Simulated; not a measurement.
# How many bands does the GW gap of BaS (Fm-3m) need?

Wanted: a G0W0 gap for BaS (Fm-3m) that is converged in bands and cutoff, or an estimate of the limit.

Program: an electronic-structure code. Level of theory: G0W0 on PBE, plane waves, PAW; PAW set soft_1. Results are calculated unless marked as measured.

### Step 1. The structure

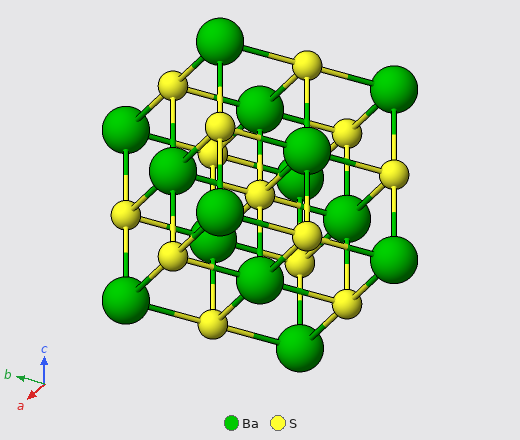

Start, viewed from a free direction; barium green, sulfur yellow. This picture shows the conventional cell, with its axes. Some periodic images of atoms are drawn too.

Coordinates:

```cif
data_structure
_symmetry_space_group_name_H-M 'Fm-3m'
_symmetry_Int_Tables_number 225
_cell_length_a 6.3875
_cell_length_b 6.3875
_cell_length_c 6.3875
_cell_angle_alpha 90.000
_cell_angle_beta 90.000
_cell_angle_gamma 90.000
_cell_volume 260.61
loop_
_atom_site_label
_atom_site_type_symbol
_atom_site_symmetry_multiplicity
_atom_site_Wyckoff_symbol
_atom_site_fract_x
_atom_site_fract_y
_atom_site_fract_z
_atom_site_occupancy
Ba1 Ba 4 a 0.00000 0.00000 0.00000 1
S1 S 4 b 0.50000 0.00000 0.00000 1
```

The cell and positions come from the Crystallography Open Database and are kept as given unless a step says otherwise. Spin-orbit coupling is left out unless a step names it.

### Step 2. 68 empty bands, screening to 60 eV

G0W0 replaces the xc potential by the self-energy, built once from these orbitals. Only a window of levels is corrected, while the sums run over the empty bands that the input names. This step takes PAW set soft_1 files.

Contents of input.yaml:

```yaml
crystal:
  lattice:
    - [0.0, 3.19375, 3.19375]
    - [3.19375, 0.0, 3.19375]
    - [3.19375, 3.19375, 0.0]
  atoms:
    - { symbol: Ba, position: [0.0, 0.0, 0.0] }
    - { symbol: S, position: [0.5, 0.5, 0.5] }
kpoints:
  mp_grid: { grid: [4, 4, 4] }
hamiltonian:
  xc: pbe
  pseudopotentials: { kind: paw, paw: { folder: soft_1 } }
scf:
  occupations: { method: fixed }
gw:
  n_empty_bands: 68
  ecut_chi: 60
  qp_bands: [v2, c2]
  qp_kpoints: band_edges
  screening: { model: contour_deformation }
```

Run with:

```sh
$ dft run input.yaml --threads 24 --pin off --max-ram 82944MiB --backend cuda --events-out ev --progress --plain --runs-dir out --devices 1 --max-vram 78GiB
```

Numbers of over 12 decimals in the logs are rounded to 6 here.

Output:

```text
GPUs: using 1 of 1 available (devices: 1).
Engine: dft, aarch64-unknown-linux-gnu
Pseudopotentials: kind: paw
Pseudopotential: Ba, paw, valence charge 10, recommended cutoff 420 eV (normal), soft_1/Ba.paw
Pseudopotential: S, paw, valence charge 6, recommended cutoff 420 eV (normal), soft_1/S.paw
Functional definition: PBE
  parameter kappa = 0.804
  parameter beta = 0.066725
  exchange = pbe_x(kappa = kappa, mu = beta*pi^2/3)
  correlation = pbe_c(beta = beta)
device memory: the entry about to start is reckoned to put 2.0 GiB on a device that reports 182.5 GiB free (of which the cap on the GPU budget leaves the run 78.0 GiB)
GPU FFT provider: cuFFT
GPU libraries: cuBLAS 13.8.1, cuFFT 12.4.0, cuSOLVER 12.3.2
GPU matrix products: emulated (plane waves: as basis.precision tells), large ones in fixed point in workspaces of 1.00 GiB
Crystal: 2 atoms, lattice volume = 65.153 Å³
Basis set: ecut = 420 eV, 1243 PW (Γ)
Bands: 12, of which v1, the nominal top of the filled ones, is band 8 counted from 1 (7 counted from 0)
Symmetry: 48 space group operations
Space group: Fm-3m (ITA 225), of the structure as read, at distance tolerance 4.0e-5 Å
k-points: 8 of 64
Non-local potential: Ba, projectors of the file, l = 0: 3, l = 1: 2, l = 2: 2, l = 3: 2
Non-local potential: S, projectors of the file, l = 0: 2, l = 1: 2, l = 2: 1
PAW form: soft (Blöchl's): semilocal exchange-correlation on the pseudo side does not see the compensation charge
PAW one-centre angular grid: Ba, 194 points (default); XC on 64 Gauss nodes
PAW one-centre angular grid: S, 110 points (default); XC on 64 Gauss nodes
Initial density: superposition of atomic densities (chi_scale 0.1, normalization cell, long waves kept (reshape's long-wave potential 0.00 eV rms))
Initial wavefunctions: pseudopotential atomic-orbital guess
GPU buffer pool allocated for 32768 grid points (all kernels)
GPU transforms: local potential and band sums: pruned to the plane-wave sphere, on 30×32×32
Functional: x = pbe(κ = 0.804, μ = 0.219515), c = pbe(β = 0.066725)
SCF iter   1: F=—  HF=-6856.108006 eV  |F-HF|=—  |Δ(HF+E_count)|=         —  Δρ=2.16e-2  dr2=4.94e-1  ethr=3.10e-3  ⟨swp⟩=5.5  Hψ=562  notcnv=0  defer=10
preconditioner: auto → none  [insulator: Δε(μ)=1.834 eV  Ē_g=11.949 eV  n_scr=14 (ndim 8)  ℏωp=17.2 eV  f_vac=0.000  ε∞_Penn≈3.1]
SCF iter   2: F=—  HF=-6856.002730 eV  |F-HF|=—  |Δ(HF+E_count)|=   1.05e-1  Δρ=8.94e-3  dr2=9.05e-2  ethr=3.08e-3  ⟨swp⟩=3.9  Hψ=253  notcnv=0  defer=13
SCF iter   3: F=—  HF=-6856.012124 eV  |F-HF|=—  |Δ(HF+E_count)|=   9.39e-3  Δρ=4.85e-3  dr2=1.70e-2  ethr=5.66e-4  ⟨swp⟩=2.0  Hψ=140  notcnv=0  defer=12
SCF iter   4: F=—  HF=-6856.016046 eV  |F-HF|=—  |Δ(HF+E_count)|=   3.92e-3  Δρ=9.22e-4  dr2=9.00e-4  ethr=1.06e-4  ⟨swp⟩=2.4  Hψ=143  notcnv=0  defer=12
SCF iter   5: F=—  HF=-6856.016626 eV  |F-HF|=—  |Δ(HF+E_count)|=   5.81e-4  Δρ=1.25e-4  dr2=7.59e-6  ethr=5.62e-6  ⟨swp⟩=3.1  Hψ=165  notcnv=0  defer=13
SCF iter   6: F=—  HF=-6856.016641 eV  |F-HF|=—  |Δ(HF+E_count)|=   1.46e-5  Δρ=2.31e-5  dr2=7.00e-7  ethr=4.74e-8  ⟨swp⟩=2.1  Hψ=157  notcnv=0  defer=8
SCF iter   7: F=-6856.016641 eV  HF=-6856.016641 eV  |F-HF|=1.12e-9  |Δ(HF+E_count)|=   2.56e-7  Δρ=1.85e-6  dr2=2.37e-9  ethr=6.25e-10  ⟨swp⟩=6.6  Hψ=635  notcnv=0
SCF 1 converged in 7 iterations: F = -6856.016641 eV  dr2 = 2.37e-9
  greatest PAW one-centre occupation: 0.955 electrons in one spin orbital (limit 2), on the Ba atom at site 0 (counted from 0), in its partial waves of l = 0
device memory: the entry about to start is reckoned to put 3.1 GiB on a device that reports 182.5 GiB free (of which the cap on the GPU budget leaves the run 78.0 GiB)
NSCF: frozen V_eff on 8 k-points
the band table was solved once the SCF had ended and its energy, with any forces and stress, was formed, with the checks that follow a solve (687 applications of the Hamiltonian). They found nothing against the state; the energy, forces and stress were not computed again (output.eigenvalues in the input reference)
device memory: the entry about to start is reckoned to put 5.1 GiB on a device that reports 182.4 GiB free (of which the cap on the GPU budget leaves the run 78.0 GiB)
NSCF: frozen V_eff on 8 k-points
G₀W₀ screening: q 1/8
[... further progress lines ...]
device memory: the entry about to start is reckoned to put 0.3 GiB on a device that reports 177.0 GiB free (of which the cap on the GPU budget leaves the run 78.0 GiB)
NSCF: frozen V_eff on 1 k-points
SCF converged after 7 iterations
Free energy (F): -6856.016641 eV
Harris-Foulkes:  -6856.016641 eV  (|F-HF|=1.12e-9)
Internal energy: -6856.016641 eV  (E = F + TS)
E sigma→0 (E₀):  -6856.016641 eV
Fermi energy:    5.808615 eV
--- Per-component energies (eV) ---
  E_band       = -50.682005
  E_kinetic    = 265.806732
  E_local      = -433.921119  (includes V_loc(G=0)·N_el)
  E_nonlocal   = 127.501678
  E_hartree    = 126.813224
  E_xc         = -288.117870
  E_vxc        = -212.088604  (∫ρ·V_xc dr)
  E_paw        = -5803.861720  (= ΣΔE_a)
  E_vpaw       = -51.606486  (= ΣTr[D̂ρ^β])
  E_aug_tail   = -0.000002  (compensation charges beyond the density's cutoff)
  E_ewald      = -850.237565
  E_smearing   = -0.000000  (= −TS)
  E_closure    = -0.000000  (closes the sum)
  Σ components = -6856.016641   (vs F -6856.016641, Δ=0.00e0)
--- Band table (eV; the first three rows and the last of 8) ---
  k-point 0: bands = [... 4 lower, -4.4796, 5.8086, 5.8086, 5.8086, 9.4954, 9.7703, 9.7703, 9.7703]
  k-point 1: bands = [... 4 lower, -3.6884, 4.7127, 5.2296, 5.2296, 9.9301, 10.6110, 10.6110, 11.2753]
  k-point 2: bands = [... 4 lower, -3.2288, 3.9527, 4.7957, 4.7957, 11.3587, 11.4422, 12.2154, 12.2154]
  k-point 7: bands = [... 4 lower, -3.8362, 4.7503, 5.3850, 5.3850, 10.1022, 10.1022, 12.1710, 12.7256]
--- G₀W₀: contour deformation, 6 samples at zero and on the imaginary axis and 2 off it, 64 q-points, 68 empty bands' worth ---
  eigenvalues of the whole cell's RPA ε∞ on this k-mesh (on a slab, of 1 + 4πα/V) = 4.6607, 4.6607, 4.6607; static W/v taken at q = 0 is 0.214560
  bands read: the sum over 76 bands ends inside a degenerate multiplet in 3 slots, whose members it reads at an even weight; the widest, k=0: bands 76 to 77 (counted from 1) at 1/2 each
  gw.qp_kpoints: band_edges: 6 of 8 stored k-points solved, in 1 pass; an edge of the gap read off the rows below is read off those points alone
    valence top: of the k-points left out ik 1 came nearest to being solved in a further pass, in band 8 (counted from 1, as in the quasiparticle table): it holds the edge there only if its correction is more favourable than any solved in that band by at least 0.579 eV; those differ by 0.115 eV
    conduction bottom: of the k-points left out ik 4 came nearest to being solved in a further pass, in band 9 (counted from 1, as in the quasiparticle table): it holds the edge there only if its correction is more favourable than any solved in that band by at least 1.213 eV; those differ by 0.322 eV
    ik  band        ε_KS         Σx   Σc(E_QP)       V_xc       Z   E_QP_lin       E_QP  E_QP is
     0     7      5.8086   -17.6004     2.4670   -14.5689  0.7571     5.2383     5.2441  root
     0     8      5.8086   -17.6004     2.4670   -14.5689  0.7571     5.2383     5.2441  root
     0     9      9.4954    -5.5856    -3.6243    -9.6112  0.8076     9.8992     9.8967  root
     0    10      9.7703    -5.4150    -3.8085    -9.9499  0.7999    10.5064    10.4967  root
     2     7      4.7957   -16.7367     2.7055   -13.3514  0.7442     4.1049     4.1160  root
     2     8      4.7957   -16.7367     2.7055   -13.3514  0.7442     4.1049     4.1160  root
     2     9     11.3587    -4.9556    -3.8992    -9.4392  0.7874    11.9491    11.9431  root
     2    10     11.4422    -6.9739    -4.1542   -11.9418  0.7652    12.2764    12.2559  root
     3     7      5.6681   -17.4671     2.4807   -14.3919  0.7572     5.0670     5.0737  root
     3     8      5.6681   -17.4671     2.4807   -14.3919  0.7572     5.0670     5.0737  root
     3     9      8.6845    -4.8924    -3.5737    -9.0141  0.8065     9.2372     9.2325  root
     3    10     10.5844    -6.0577    -3.8104   -10.4866  0.7992    11.2097    11.2028  root
     5     7      4.8727   -16.8856     2.7008   -13.5161  0.7450     4.1935     4.2040  root
     5     8      5.4097   -17.0748     2.4791   -13.9519  0.7577     4.7576     4.7659  root
     5     9     10.3040    -5.9686    -3.8338   -10.5260  0.7897    11.0388    11.0275  root
     5    10     11.1467    -5.7185    -4.2174   -10.8212  0.7844    12.0492    12.0319  root
     6     7      5.7035   -17.7308     2.5151   -14.6213  0.7576     5.1025     5.1092  root
     6     8      5.7035   -17.7308     2.5151   -14.6213  0.7576     5.1025     5.1092  root
     6     9      8.0106    -4.7777    -3.4104    -8.6547  0.8096     8.4802     8.4772  root
     6    10     11.8299    -7.4755    -3.9750   -12.5904  0.7937    12.9963    12.9698  root
     7     7      5.3850   -17.2865     2.5296   -14.0996  0.7581     4.7190     4.7277  root
     7     8      5.3850   -17.2865     2.5296   -14.0996  0.7581     4.7190     4.7277  root
     7     9     10.1022    -5.7881    -3.8212   -10.3166  0.7897    10.8174    10.8095  root
     7    10     10.1022    -5.7881    -3.8212   -10.3166  0.7897    10.8174    10.8095  root
```

It took 1.6 s on 1 × NVIDIA GB200 (shared by 2 runs) with 24 threads of Arm Neoverse V2, shared host; peak memory 1.2 GiB; 3.6 s of CPU time.

In the SCF lines HF is the Harris–Foulkes energy and dr2 the Hartree energy of the density residual, in eV; the loop may stop once dr2 is under the threshold and the program's other checks hold. Hψ counts applications of the Hamiltonian.

This step gave:

```yaml
bands_summed: 76
rpa_eps_infinity_on_this_mesh_eigenvalues: 4.661, 4.661, 4.661
plane_waves_in_the_screening_matrix: 65
q_points_in_the_mesh: 64
g0w0_gap_on_the_mesh: 3.233 eV
k_of_the_valence_top: 0, 0, 0
k_of_the_conduction_bottom: 0, -0.5, -0.5
starting_gap_on_the_mesh: 2.202 eV
z_at_the_valence_top: 0.7571
z_at_the_conduction_bottom: 0.8096
least_direct_g0w0_gap_on_the_computed_points: 3.368 eV
```

The gap on the mesh goes from 2.20 eV to 3.23 eV, a correction of +1.03 eV. Between the two edge states, bare exchange in place of the xc potential would open the gap by 6.91 eV, and correlation takes back 5.88 eV.

### Step 3. 194 empty bands, screening to 120 eV

Bands and screening cutoff are moved together, since each hides the error of the other.

input.yaml: that of step 2 with these lines changed.

```diff
@@ -16,4 +16,4 @@
 gw:
-  n_empty_bands: 68
-  ecut_chi: 60
+  n_empty_bands: 194
+  ecut_chi: 120
   qp_bands: [v2, c2]
```

Output:

```text
GPUs: using 1 of 1 available (devices: 1).
[...]
GPU FFT provider: cuFFT
GPU libraries: cuBLAS 13.8.1, cuFFT 12.4.0, cuSOLVER 12.3.2
[...]
Crystal: 2 atoms, lattice volume = 65.153 Å³
Basis set: ecut = 420 eV, 1243 PW (Γ)
Bands: 12, of which v1, the nominal top of the filled ones, is band 8 counted from 1 (7 counted from 0)
Symmetry: 48 space group operations
[...]
k-points: 8 of 64
[...]
GPU buffer pool allocated for 32768 grid points (all kernels)
[...]
SCF iter   1: F=—  HF=-6856.108006 eV  |F-HF|=—  |Δ(HF+E_count)|=         —  Δρ=2.16e-2  dr2=4.94e-1  ethr=3.10e-3  ⟨swp⟩=5.5  Hψ=562  notcnv=0  defer=10
[...]
SCF iter   7: F=-6856.016641 eV  HF=-6856.016641 eV  |F-HF|=1.12e-9  |Δ(HF+E_count)|=   2.56e-7  Δρ=1.85e-6  dr2=2.37e-9  ethr=6.25e-10  ⟨swp⟩=6.6  Hψ=635  notcnv=0
SCF 1 converged in 7 iterations: F = -6856.016641 eV  dr2 = 2.37e-9
[...]
NSCF: frozen V_eff on 8 k-points
[...]
G₀W₀ screening: q 1/8
[... further progress lines ...]
[...]
SCF converged after 7 iterations
Free energy (F): -6856.016641 eV
[...]
Internal energy: -6856.016641 eV  (E = F + TS)
E sigma→0 (E₀):  -6856.016641 eV
Fermi energy:    5.808615 eV
[...]
--- Band table (eV; the first three rows and the last of 8) ---
  k-point 0: bands = [... 4 lower, -4.4796, 5.8086, 5.8086, 5.8086, 9.4954, 9.7703, 9.7703, 9.7703]
  k-point 1: bands = [... 4 lower, -3.6884, 4.7127, 5.2296, 5.2296, 9.9301, 10.6110, 10.6110, 11.2753]
  k-point 2: bands = [... 4 lower, -3.2288, 3.9527, 4.7957, 4.7957, 11.3587, 11.4422, 12.2154, 12.2154]
  k-point 7: bands = [... 4 lower, -3.8362, 4.7503, 5.3850, 5.3850, 10.1022, 10.1022, 12.1710, 12.7256]
[...]
0     7      5.8086   -17.6004     2.1359   -14.5689  0.7516     4.8973     4.9132  root
     0     8      5.8086   -17.6004     2.1359   -14.5689  0.7516     4.8973     4.9132  root
     0     9      9.4954    -5.5856    -3.7715    -9.6112  0.8057     9.7505     9.7495  root
     0    10      9.7703    -5.4150    -4.0077    -9.9499  0.7979    10.3023    10.2975  root
     2     7      4.7957   -16.7367     2.4265   -13.3514  0.7397     3.8133     3.8369  root
     2     8      4.7957   -16.7367     2.4265   -13.3514  0.7397     3.8133     3.8369  root
     2     9     11.3587    -4.9556    -4.0606    -9.4392  0.7856    11.7837    11.7817  root
     2    10     11.4422    -6.9739    -4.4135   -11.9418  0.7622    12.0045    11.9966  root
[...]
7     7      5.3850   -17.2865     2.2283   -14.0996  0.7531     4.4066     4.4264  root
     7     8      5.3850   -17.2865     2.2283   -14.0996  0.7531     4.4066     4.4264  root
     7     9     10.1022    -5.7881    -4.0316   -10.3166  0.7873    10.6019    10.5990  root
     7    10     10.1022    -5.7881    -4.0316   -10.3166  0.7873    10.6019    10.5990  root
```

Elapsed: 2.2 s, on 1 × NVIDIA GB200 (shared by 2 runs) with 24 threads; peak memory 1.2 GiB; 5.5 s of CPU time.

Numbers from this step:

```yaml
bands_summed: 202
rpa_eps_infinity_on_this_mesh_eigenvalues: 4.646, 4.646, 4.646
plane_waves_in_the_screening_matrix: 181
q_points_in_the_mesh: 64
g0w0_gap_on_the_mesh: 3.408 eV
k_of_the_valence_top: 0, 0, 0
k_of_the_conduction_bottom: 0, -0.5, -0.5
starting_gap_on_the_mesh: 2.202 eV
z_at_the_valence_top: 0.7516
z_at_the_conduction_bottom: 0.8082
least_direct_g0w0_gap_on_the_computed_points: 3.538 eV
```

Against the run with 4×4×4 mesh, 68 empty bands, screening to 60 eV, PAW set soft_1 files, the gap moves by +0.17 eV.

### Step 4. 418 empty bands, screening to 200 eV

input.yaml: that of step 3 with these lines changed.

```diff
@@ -16,4 +16,4 @@
 gw:
-  n_empty_bands: 194
-  ecut_chi: 120
+  n_empty_bands: 418
+  ecut_chi: 200.0
   qp_bands: [v2, c2]
```

Output:

```text
GPUs: using 1 of 1 available (devices: 1).
[...]
GPU FFT provider: cuFFT
GPU libraries: cuBLAS 13.8.1, cuFFT 12.4.0, cuSOLVER 12.3.2
[...]
Crystal: 2 atoms, lattice volume = 65.153 Å³
Basis set: ecut = 420 eV, 1243 PW (Γ)
Bands: 12, of which v1, the nominal top of the filled ones, is band 8 counted from 1 (7 counted from 0)
Symmetry: 48 space group operations
[...]
k-points: 8 of 64
[...]
2    10     11.4422    -6.9739    -4.5253   -11.9418  0.7603    11.8898    11.8848  root
[...]
7     7      5.3850   -17.2865     2.0823   -14.0996  0.7521     4.2530     4.2803  root
     7     8      5.3850   -17.2865     2.0823   -14.0996  0.7521     4.2530     4.2803  root
     7     9     10.1022    -5.7881    -4.1115   -10.3166  0.7869    10.5210    10.5191  root
     7    10     10.1022    -5.7881    -4.1115   -10.3166  0.7869    10.5210    10.5191  root
[key lines of the parts left out:]
SCF converged after 7 iterations
Free energy (F): -6856.016641 eV
Fermi energy:    5.808615 eV
```

It took 2.6 s on 1 × NVIDIA GB200 (shared by 2 runs) with 24 threads; peak memory 1.5 GiB.

Numbers from this step:

```
bands summed                                 : 426
RPA ε∞ on this mesh (eigenvalues)            : 4.644, 4.644, 4.644
plane waves in the screening matrix          : 411
G0W0 gap on the mesh                         : 3.516 eV
k of the valence top                         : 0, 0, 0
k of the conduction bottom                   : 0, -0.5, -0.5
starting gap on the mesh                     : 2.202 eV
least direct G0W0 gap on the computed points : 3.644 eV
```

Against the run with 4×4×4 mesh, 194 empty bands, screening to 120 eV, PAW set soft_1 files, the gap moves by +0.11 eV.

(Part 1 of 2 ends here.)

[Paths, hosts, dates, memory and timing lines, banners, echoed tables and standing remarks are left out of the program output.]

[Logs are printed without paths, hosts, clocks, repeated set-up lines and the standing remarks that a program may print on its own settings, such as how far it seeks lower states.]

[Runs of the session that timed out or met a known fault of the program may be left out.]

[Cells called generated may have been cut or substituted from an entry of the Crystallography Open Database or the Materials Project.]

[Hosts, paths, dates, database ids (printed as entryN), source tags and the programs' standing remarks are cut or masked in the printed files.]
